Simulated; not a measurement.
# C3H4FN: trial inputs and their diagnosis

Aim: try 3 inputs for C3H4FN as typed, read how each ends, and find what has to change.

Method: the settings change from run to run; program: unnamed code, Gaussian basis.

### Step 1. The relaxed structure

The geometry comes from an earlier relaxation with PBE0-D4 in a triple-zeta def2 set; it is a stationary point, not always the lowest conformer.

SMILES `C=C=C(N)F`, 9 atoms, charge 0, spin multiplicity 1.

Atoms are counted from 1 here; the program's logs count them from 0.

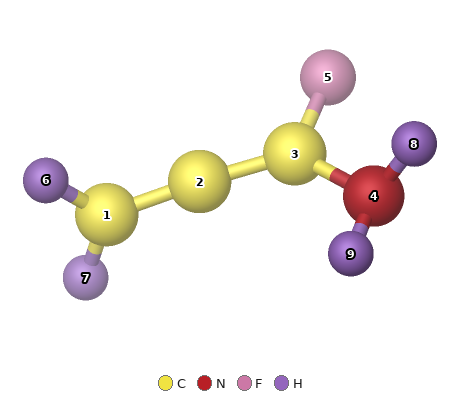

The geometry (carbon yellow, nitrogen red, fluorine pink, hydrogen purple); atoms are numbered from 1 in the order of the file.

### Step 2. Input 1

Contents of in.yaml:

```yaml
crystal:
  periodic: [false, false, false]
  atoms:
    - {symbol: C, position_ang: [-0.342349, 1.405457, -1.193901]}
    - {symbol: C, position_ang: [0.123579, 0.531980, -0.350076]}
    - {symbol: C, position_ang: [0.586188, -0.402055, 0.436020]}
    - {symbol: N, position_ang: [-0.053991, -1.541668, 0.888064]}
    - {symbol: F, position_ang: [1.857444, -0.361737, 0.868983]}
    - {symbol: H, position_ang: [-0.760054, 2.355034, -0.865465]}
    - {symbol: H, position_ang: [-0.328552, 1.229357, -2.268145]}
    - {symbol: H, position_ang: [0.017718, -1.664261, 1.890251]}
    - {symbol: H, position_ang: [-1.011585, -1.598307, 0.577169]}
basis:
  gaussian: {orbitals: STO-3G}
magnetization: {spin_polarized: true, initial_magnetization: 0}
hamiltonian: {xc: {name: PBE1PBE}}
```

Launch:

```
> dft run in.yaml --threads 2 --pin off --events-out ev --progress --plain --max-ram 4352MiB
```

The program printed:

```text
Error: YAML parse error: error: line 16 column 19: hamiltonian.xc: no functional is named "PBE1PBE"; the names, which are not case-sensitive, are SVWN5, SPW92, PBE, PBE0, PBEsol, revPBE, revPBE0, RPBE, rPW86-PBE, HSE06, wPBEh, LC-wPBE, HISS, HF, BLYP, B3LYP, B3LYP5, BHLYP, CAM-B3LYP, r2SCAN, r2SCANh, r2SCAN0, r2SCAN50, B97, wB97, wB97X, wB97X-V, B97M-V, wB97M-V, B2PLYP, B2GP-PLYP, PBE0-DH, PBE-QIDH
  --> <input>:16:19
   |
14 |   gaussian: {orbitals: STO-3G}
15 | magnetization: {spin_polarized: true, initial_magnetization: 0}
16 | hamiltonian: {xc: {name: PBE1PBE}}
   |                   ^ hamiltonian.xc: no functional is named "PBE1PBE"; the names, which are not case-sensitive, are SVWN5, SPW92, PBE, PBE0, PBEsol, revPBE, revPBE0, RPBE, rPW86-PBE, HSE06, wPBEh, LC-wPBE, HISS, HF, BLYP, B3LYP, B3LYP5, BHLYP, CAM-B3LYP, r2SCAN, r2SCANh, r2SCAN0, r2SCAN50, B97, wB97, wB97X, wB97X-V, B97M-V, wB97M-V, B2PLYP, B2GP-PLYP, PBE0-DH, PBE-QIDH
```

Run time: 0.05 s. Hardware: 2 threads of Arm Neoverse V1, shared host.

What is wrong: Refused before any calculation. The method's name isn't one that the program takes here. To mend it, name a functional that the program knows.

### Step 3. Input 2

Contents of in.yaml:

```yaml
crystal:
  periodic: [false, false, false]
  atoms:
    - {symbol: C, position_ang: [-0.342349, 1.405457, -1.193901]}
    - {symbol: C, position_ang: [0.123579, 0.531980, -0.350076]}
    - {symbol: C, position_ang: [0.586188, -0.402055, 0.436020]}
    - {symbol: N, position_ang: [-0.053991, -1.541668, 0.888064]}
    - {symbol: F, position_ang: [1.857444, -0.361737, 0.868983]}
    - {symbol: H, position_ang: [-0.760054, 2.355034, -0.865465]}
    - {symbol: H, position_ang: [-0.328552, 1.229357, -2.268145]}
    - {symbol: H, position_ang: [0.017718, -1.664261, 1.890251]}
    - {symbol: H, position_ang: [-1.011585, -1.598307, 0.577169]}
basis:
  gaussian: {orbitals: cc-pVTZ-rifit}
hamiltonian: {xc: {name: r2SCANh}, dispersion: d3bj}
accuracy: high
```

Launched as before.

The program printed:

```text
Warning: the engine holds no damping parameters fitted to this dispersion correction and functional, so the run takes those fitted to r2scanh beside the three-body term, which d3bj leaves out (hamiltonian.dispersion, under Limitations)
Functional definition: r2SCANh
  name "r2SCANh"
  cite "Bursch, Neugebauer, Ehlert & Grimme, J. Chem. Phys. 156, 134105 (2022) doi:10.1063/5.0086040"
  cite "Furness, Kaplan, Ning, Perdew & Sun, J. Phys. Chem. Lett. 11, 8208 (2020) doi:10.1021/acs.jpclett.0c02405"
  cite "Furness, Kaplan, Ning, Perdew & Sun, J. Phys. Chem. Lett. 11, 9248 (2020) doi:10.1021/acs.jpclett.0c03077"
  parent r2scan
  parameter a = 0.1
  parameter k0 = 0.174
  parameter k1 = 0.065
  parameter a1 = 4.9479
  exchange = (1 - a)*r2scan_x(k0 = k0, k1 = k1, a1 = a1) + a*exact_x
  correlation = r2scan_c
Error: with its integrals the run needs 11.62 GiB of memory, and 4.25 GiB are given
refused for memory
```

It took 0.9 s on 2 threads of Arm Neoverse V1, shared host.

Diagnosis: Refused before any calculation. The set cc-pVTZ-rifit is made for fitting, not for orbitals. The message speaks of memory, but more memory would only let a meaningless calculation run. Cure: name an orbital basis such as cc-pVTZ, and keep the fitting set for the fitting key.

### Step 4. Input 3

Contents of in.yaml:

```yaml
crystal:
  periodic: [false, false, false]
  atoms:
    - {symbol: C, position_ang: [-0.342349, 1.405457, -1.193901]}
    - {symbol: C, position_ang: [0.123579, 0.531980, -0.350076]}
    - {symbol: C, position_ang: [0.586188, -0.402055, 0.436020]}
    - {symbol: N, position_ang: [-0.053991, -1.541668, 0.888064]}
    - {symbol: F, position_ang: [1.857444, -0.361737, 0.868983]}
    - {symbol: H, position_ang: [-0.760054, 2.355034, -0.865465]}
    - {symbol: H, position_ang: [-0.328552, 1.229357, -2.268145]}
    - {symbol: H, position_ang: [0.017718, -1.664261, 1.890251]}
    - {symbol: H, position_ang: [-1.011585, -1.598307, 0.577169]}
basis:
  gaussian: {orbitals: def2-mTZVPP}
total_charge: 1
magnetization: {spin_polarized: true, initial_magnetization: 1}
hamiltonian: {xc: {name: B97}}
smearing: {width: 0.1}
output: {forces: true}
```

The command is unchanged.

The program printed:

```text
Error: YAML parse error: error: line 18 column 1: unknown field `smearing`, expected one of crystal, accuracy, basis, kpoints, hamiltonian, magnetization, projection, total_charge, correlation, batch, efield, external_charges, scf, relax, neb, saddle, md, ramp, phonons, dielectric, real_time, elastic, magnetic_configurations, gw, evaluate, workflow, output, checkpoint, execution
  --> <input>:18:1
   |
16 | magnetization: {spin_polarized: true, initial_magnetization: 1}
17 | hamiltonian: {xc: {name: B97}}
18 | smearing: {width: 0.1}
   | ^ unknown field `smearing`, expected one of crystal, accuracy, basis, kpoints, hamiltonian, magnetization, projection, total_charge, correlation, batch, efield, external_charges, scf, relax, neb, saddle, md, ramp, phonons, dielectric, real_time, elastic, magnetic_configurations, gw, evaluate, workflow, output, checkpoint, execution
19 | output: {forces: true}
   |
```

Run time: 0.05 s. Hardware: 2 threads of Arm Neoverse V1, shared host.

Diagnosis: The program refused the input. The input holds a key that doesn't belong there. It also asks for charge 1 and multiplicity 2, another species or state than the molecule above. To mend it, remove the key, or spell it as the input reference has it, and set charge and spin to those of the species named.

### Step 5. Summary

```
input                  level    ended                                                        cause    time
    1         PBE1PBE/STO-3G  refused      the method's name isn't one that the program takes here  0.05 s
    2  r2SCANh/cc-pVTZ-rifit  refused  the set cc-pVTZ-rifit is made for fitting, not for orbitals   0.9 s
    3        B97/def2-mTZVPP  refused              the input holds a key that doesn't belong there  0.05 s
```

**Reading.** 3 refused. A refusal costs next to no computing time.
